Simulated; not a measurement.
# Single-point calculation of LuNiSi$_{2}$

System: LuNiSi$_{2}$ (Cmcm, 8 atoms in the cell).
Method: DFT, PBEsol, plane waves, PAW, no spin polarisation.

The structure derives from a Materials Project entry. Figures and captions count atoms from 1; the log counts them from 0 in places.

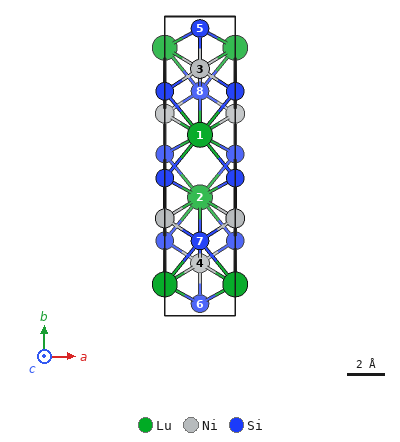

Figure 1. The structure as given in the input (ball-and-stick view of the cell 2 times as large as that of the calculation, set on its symmetry axes, along the c axis; atoms are numbered from 1 in the order of the input). An atom can appear more than once, as a periodic image.

**Key numbers**

```tsv
quantity	value
outcome	converged
space group (tolerance 0.01 Å)	Cmcm (63)
electrons treated	102
free energy	−43325.7851 eV
Fermi energy	14.844 eV
gap on the k-point mesh	none (metallic)
pressure	0.00 GPa
largest force (length of the vector)	0.023 eV/Å
hardware	8 threads of Arm Neoverse V2, 24 GiB of memory available, shared host
wall time	10 s (CPU time 78 s)
peak memory	1.1 GiB
```

**Remarks**

Settings chosen away from the usual ones: basis.xc_grid set to 3; scf.occupations.width removed; scf.occupations.method set to tetrahedron (from gaussian). Warnings of the run: forces and stress from tetrahedron occupations may miss the slope of the energy. The run has no spin polarisation, so a magnetic state may lie lower.

**Input file**
```yaml
crystal:
  lattice:
    - [1.9253236455, -8.175627848, 0.0]
    - [1.9253236455, 8.175627848, 0.0]
    - [0.0, 0.0, 3.8641727491]
  atoms:
    - { symbol: Lu, position: [0.8956262742, 0.1043737258, 0.75] }
    - { symbol: Lu, position: [0.1043737258, 0.8956262742, 0.25] }
    - { symbol: Ni, position: [0.6751340349, 0.3248659651, 0.75] }
    - { symbol: Ni, position: [0.3248659651, 0.6751340349, 0.25] }
    - { symbol: Si, position: [0.5401555924, 0.4598444076, 0.75] }
    - { symbol: Si, position: [0.4598444076, 0.5401555924, 0.25] }
    - { symbol: Si, position: [0.2501929123, 0.7498070877, 0.75] }
    - { symbol: Si, position: [0.7498070877, 0.2501929123, 0.25] }
basis:
  ecutwfc: 420
  xc_grid: 3
kpoints:
  mp_grid: { grid: [8, 8, 8] }
hamiltonian:
  xc: pbesol
scf:
  occupations: { method: tetrahedron }
output:
  forces: true
  eigenvalues: true
  stress: true
```

Launched with:
```bash
dft run input.yaml --threads 8 --pin off --max-ram 14336MiB --backend cpu --events-out ev --progress --plain --runs-dir out
```

**The program's output**
```
Warning: output.forces, output.stress, relax.cell or npt_langevin: where a Kohn–Sham band that disperses or a degenerate level is filled in part under the method tetrahedron, the forces or the stress that this run publishes need not agree with its energy (scf.occupations.method in the input reference, under Limitations); prefer a smearing scheme for the forces or the stress
basis.fft_grid_basis auto: the FFT boxes are laid along the combinations [[1, 1, 0], [0, 1, 0], [0, 0, 1]] of the cell's own vectors, 3.851, 8.399 and 3.864 Å long. The dense box has 27×60×27 points. Along the cell's own vectors, as sized, it would have 60×60×27, 2.22 times as many. Of the 8 symmetry operations that the crystal satisfies within crystal.symmetry.tolerance (time reversal apart; of a slab, those that keep its plane) the dense box along the cell's own vectors carries 8, and the one as laid loses 4 of those. basis.fft_grid_basis: typed keeps the cell's own vectors: state it where this run's energies or levels are differenced outside the engine with another run's, or held beside a run that keeps those vectors.
Engine: dft, aarch64-unknown-linux-gnu
Pseudopotentials: kind: paw
Pseudopotential: Lu, paw, valence charge 25, recommended cutoff 420 eV (normal), Lu.paw
Pseudopotential: Ni, paw, valence charge 18, recommended cutoff 420 eV (normal), Ni.paw
Pseudopotential: Si, paw, valence charge 4, recommended cutoff 420 eV (normal), Si.paw
Functional definition: PBEsol
  exchange = pbesol_x
  correlation = pbesol_c
Crystal: 8 atoms, lattice volume = 121.650 Å³
Basis set: ecut = 420 eV, 2385 PW (Γ), FFT grids on a1+a2, a2, a3, exchange–correlation on 81×180×81 points (27 copies of the dense FFT grid, shifted against one another)
Bands: 62, of which v1, the nominal top of the filled ones, is band 51 counted from 1 (50 counted from 0)
Symmetry: 8 space group operations
Space group: Cmcm (ITA 63), of the structure as read, at distance tolerance 5.0e-5 Å
k-points: 105 of 512
Non-local potential: Lu, projectors of the file, l = 0: 3, l = 1: 2, l = 2: 2, l = 3: 3
Non-local potential: Ni, projectors of the file, l = 0: 3, l = 1: 2, l = 2: 3, l = 3: 1
Non-local potential: Si, projectors of the file, l = 0: 2, l = 1: 2, l = 2: 2
PAW form: soft (Blöchl's): semilocal exchange-correlation on the pseudo side does not see the compensation charge
PAW frozen core: Lu, regenerated for the run's functional, and the local potential with it (the file was generated under x = pbe(κ = 0.804, μ = 0.2195149727645171), c = pbe(β = 0.06672455060314922))
PAW frozen core: Ni, regenerated for the run's functional, and the local potential with it (the file was generated under x = pbe(κ = 0.804, μ = 0.2195149727645171), c = pbe(β = 0.06672455060314922))
PAW frozen core: Si, regenerated for the run's functional, and the local potential with it (the file was generated under x = pbe(κ = 0.804, μ = 0.2195149727645171), c = pbe(β = 0.06672455060314922))
PAW one-centre angular grid: Lu, 590 points (default); XC on 64 Gauss nodes
PAW one-centre angular grid: Ni, 590 points (default); XC on 64 Gauss nodes
PAW one-centre angular grid: Si, 110 points (default); XC on 64 Gauss nodes
Initial density: superposition of atomic densities (neutral atoms: chi_scale 0, normalization atom), corrected by the library's trained network
Initial wavefunctions: pseudopotential atomic-orbital guess
Functional: x = pbesol(κ = 0.804, μ = 0.12345679012345678), c = pbesol(β = 0.046)
SCF iter   1: F=—  HF=-43325.812231 eV  |F-HF|=—  |Δ(HF+E_count)|=         —  Δρ=1.20e-2  dr2=1.20e-1  ethr=1.77e-3  ⟨swp⟩=7.3  Hψ=31235  notcnv=0  defer=41
preconditioner: auto → Kerker (q_TF=auto, 2.649 Å⁻¹)  [metal: no gap  n_scr=44 (ndim 8)  ℏωp=30.5 eV  f_vac=0.000]
SCF iter   2: F=—  HF=-43325.817754 eV  |F-HF|=—  |Δ(HF+E_count)|=   5.52e-3  Δρ=1.73e-2  dr2=2.88e-1  ethr=1.18e-4  ⟨swp⟩=3.9  Hψ=16222  notcnv=0  defer=474
SCF iter   3: F=—  HF=-43325.787713 eV  |F-HF|=—  |Δ(HF+E_count)|=   3.00e-2  Δρ=2.41e-3  dr2=1.16e-2  ethr=1.18e-4  ⟨swp⟩=3.1  Hψ=9374  notcnv=0  defer=474
SCF iter   4: F=—  HF=-43325.786193 eV  |F-HF|=—  |Δ(HF+E_count)|=   1.52e-3  Δρ=1.38e-3  dr2=1.37e-3  ethr=1.14e-5  ⟨swp⟩=4.0  Hψ=14113  notcnv=0  defer=474
SCF iter   5: F=—  HF=-43325.785137 eV  |F-HF|=—  |Δ(HF+E_count)|=   1.06e-3  Δρ=5.03e-4  dr2=2.27e-4  ethr=1.34e-6  ⟨swp⟩=3.1  Hψ=16534  notcnv=0  defer=471
SCF iter   6: F=—  HF=-43325.785156 eV  |F-HF|=—  |Δ(HF+E_count)|=   1.92e-5  Δρ=8.62e-4  dr2=6.91e-4  ethr=2.22e-7  ⟨swp⟩=4.0  Hψ=13903  notcnv=0  defer=471  recentre
SCF iter   7: F=—  HF=-43325.785090 eV  |F-HF|=—  |Δ(HF+E_count)|=   6.62e-5  Δρ=1.92e-4  dr2=3.53e-5  ethr=2.22e-7  ⟨swp⟩=3.4  Hψ=12830  notcnv=0  defer=471
SCF iter   8: F=—  HF=-43325.785089 eV  |F-HF|=—  |Δ(HF+E_count)|=   1.57e-6  Δρ=7.07e-5  dr2=4.56e-6  ethr=3.46e-8  ⟨swp⟩=3.5  Hψ=14703  notcnv=0  defer=471
SCF iter   9: F=—  HF=-43325.785089 eV  |F-HF|=—  |Δ(HF+E_count)|=   5.38e-7  Δρ=2.31e-5  dr2=6.42e-7  ethr=4.47e-9  ⟨swp⟩=2.7  Hψ=10148  notcnv=0  defer=471
SCF iter  10: F=-43325.785090 eV  HF=-43325.785090 eV  |F-HF|=1.32e-8  |Δ(HF+E_count)|=   4.64e-7  Δρ=2.72e-6  dr2=1.61e-8  ethr=9.80e-11  ⟨swp⟩=10.1  Hψ=43240  notcnv=0
SCF 1 converged in 10 iterations: F = -43325.785090 eV  dr2 = 1.61e-8
  greatest PAW one-centre occupation: 1.001 electrons in one spin orbital (limit 2), on the Ni atom at site 3 (counted from 0), in its partial waves of l = 1
```

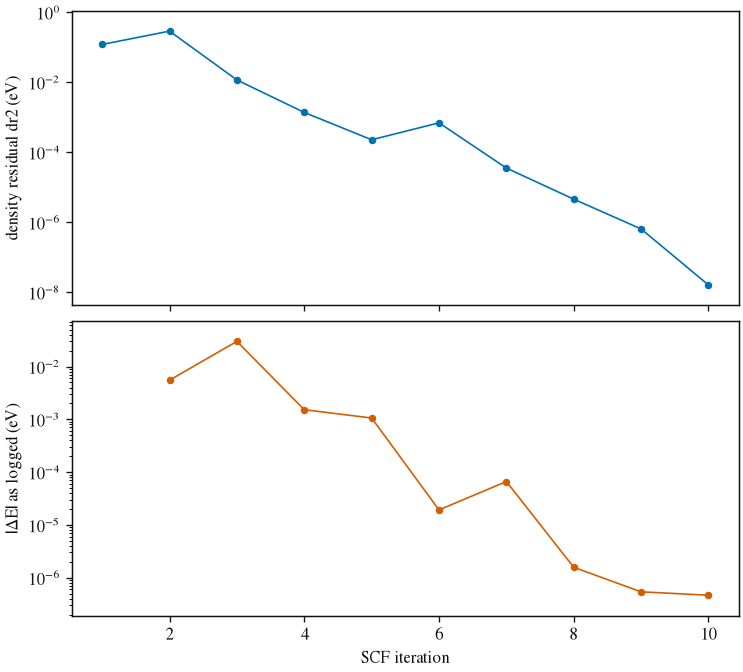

Figure 2. Convergence of the self-consistent field: density residual dr2 and size of the energy change against the SCF iteration. The residual falls unevenly and jumps up by a factor of two or more 2 times on the way down.

```
SCF converged after 10 iterations
Stability not checked: this state was not tested for a lower state beside it, because cold or Methfessel-Paxton smearing, or corrected tetrahedra, fill the levels in a way that the test cannot read (fill_not_monotonic; see scf.lower_state_search)
Free energy (F): -43325.785090 eV
Harris-Foulkes:  -43325.785090 eV  (|F-HF|=1.32e-8)
Internal energy: -43325.784948 eV  (E = F + TS)
E sigma→0 (E₀):  -43325.785090 eV
Entropy (-TS):   -0.000141 eV (-0.018 meV/atom)
Fermi energy:    14.844108 eV
--- Per-component energies (eV) ---
  E_band       = -507.191185
  E_kinetic    = 1588.828641
  E_local      = -23122.457661  (includes V_loc(G=0)·N_el)
  E_nonlocal   = 2529.182669
  E_hartree    = 9893.307724
  E_xc         = -833.315013
  E_vxc        = -937.780548  (∫ρ·V_xc dr)
  E_paw        = -19692.256159  (= ΣΔE_a)
  E_vpaw       = -351.573402  (= ΣTr[D̂ρ^β])
  E_aug_tail   = 0.001092  (compensation charges beyond the density's cutoff)
  E_ewald      = -13691.981398
  E_core_change = 2.905156  (= ΣΔE_core)
  E_smearing   = -0.000141  (= −TS)
  E_closure    = 0.000000  (closes the sum)
  Σ components = -43325.785090   (vs F -43325.785090, Δ=0.00e0)
--- Forces (eV/Å), atoms counted from 1 ---
  atom   1  Lu    -0.00000000     0.02289232    -0.00000000
  atom   2  Lu     0.00000000    -0.02289232     0.00000000
  atom   3  Ni    -0.00000000     0.02051306     0.00000000
  atom   4  Ni     0.00000000    -0.02051306    -0.00000000
  atom   5  Si    -0.00000000     0.00383620     0.00000000
  atom   6  Si     0.00000000    -0.00383620    -0.00000000
  atom   7  Si     0.00000000    -0.01972805    -0.00000000
  atom   8  Si    -0.00000000     0.01972805     0.00000000
  max |Σ_I F_I| component: 3.47e-18 eV/Å
--- Stress (GPa, compression-positive) ---
       -0.311228       0.000000      -0.000000
        0.000000       0.149070       0.000000
       -0.000000       0.000000       0.174642
  P = ⅓ Tr σ = 0.0042 GPa (0.042 kbar)
--- Band table (eV; the first three rows and the last of 105) ---
  k-point 0: bands = ["-88.5552", "-88.5552", "-49.1648", "-49.1639", "-49.0795", "-49.0791", "-49.0777", "-49.0772", "-40.9726", "-40.9709", "-11.8149", "-11.7417", "-11.6526", "-11.6432", "-11.6202", "-11.6048", "2.6119", "4.1063", "6.9382", "9.3135", "9.7862", "9.9491", "9.9728", "10.1335", "10.1614", "10.1711", "10.1719", "10.1848", "10.1897", "10.1905", "10.1940", "10.2023", "10.2187", "10.2277", "10.2716", "10.3284", "10.3696", "11.0118", "11.5288", "12.0505", "12.0628", "12.1410", "12.1647", "12.1701", "12.4815", "13.2030", "13.6998", "13.7382", "13.8672", "14.0648", "14.8108", "15.6007", "16.0715", "17.0085", "17.0722", "17.6184", "17.8470", "17.9626", "18.1090", "18.6151", "18.8441", "19.9322"]
  k-point 1: bands = ["-88.5552", "-88.5552", "-49.1647", "-49.1639", "-49.0795", "-49.0791", "-49.0777", "-49.0773", "-40.9722", "-40.9706", "-11.8105", "-11.7431", "-11.6508", "-11.6421", "-11.6346", "-11.6208", "2.7726", "4.2383", "7.1002", "8.6922", "9.6248", "10.0106", "10.0907", "10.1345", "10.1367", "10.1685", "10.1724", "10.1811", "10.1894", "10.1925", "10.2011", "10.2070", "10.2072", "10.2136", "10.2860", "10.3950", "10.3955", "11.0409", "11.4695", "11.5651", "11.9859", "11.9861", "12.0732", "12.4109", "12.4880", "13.0802", "13.3262", "13.6734", "14.2925", "14.6840", "15.0005", "15.7516", "16.0371", "16.6375", "16.7758", "17.1815", "17.3812", "18.6254", "18.6573", "18.9000", "19.1084", "19.7245"]
  k-point 2: bands = ["-88.5552", "-88.5552", "-49.1646", "-49.1640", "-49.0794", "-49.0791", "-49.0778", "-49.0775", "-40.9713", "-40.9700", "-11.7989", "-11.7485", "-11.6682", "-11.6591", "-11.6464", "-11.6398", "3.2448", "4.6324", "7.2869", "7.7551", "8.8265", "10.0884", "10.1048", "10.1363", "10.1642", "10.1647", "10.1766", "10.1862", "10.1903", "10.1973", "10.1999", "10.2040", "10.2162", "10.2182", "10.2376", "10.4664", "10.4996", "11.0391", "11.4807", "11.5710", "11.7451", "11.8353", "12.0173", "12.4778", "12.5690", "12.7200", "13.5342", "13.5727", "14.0741", "14.4097", "15.2690", "15.6532", "16.3660", "16.5778", "16.6414", "17.3110", "17.5726", "18.3481", "18.4302", "19.0926", "19.2721", "19.3334"]
  k-point 104: bands = ["-88.5552", "-88.5552", "-49.1643", "-49.1643", "-49.0793", "-49.0793", "-49.0779", "-49.0779", "-40.9696", "-40.9696", "-11.7744", "-11.7744", "-11.7086", "-11.7086", "-11.6384", "-11.6384", "5.0903", "5.0903", "5.9824", "5.9824", "9.9500", "9.9500", "10.1489", "10.1489", "10.1701", "10.1701", "10.1850", "10.1850", "10.1956", "10.1956", "10.2064", "10.2064", "10.2372", "10.2372", "10.4802", "10.4802", "10.7177", "10.7177", "11.0145", "11.0145", "12.1387", "12.1387", "12.2592", "12.2592", "12.3117", "12.3117", "13.1250", "13.1250", "13.6563", "13.6563", "15.6775", "15.6775", "16.3910", "16.3910", "16.9398", "16.9398", "18.6769", "18.6769", "18.9107", "18.9107", "19.4390", "19.4390"]
```

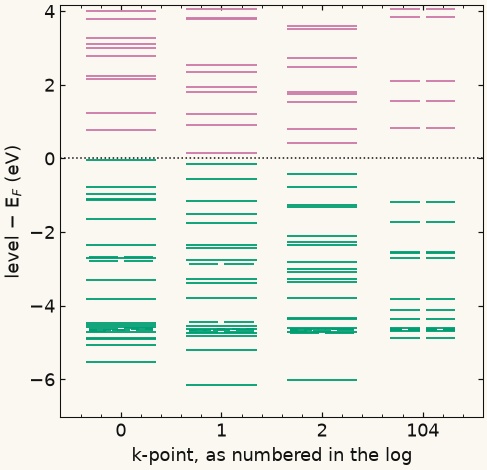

Figure 3. Kohn–Sham levels near the Fermi level (dotted) at the few k-points that the log prints; levels within 0.02 eV of each other stand side by side. The system is metallic on the full mesh.
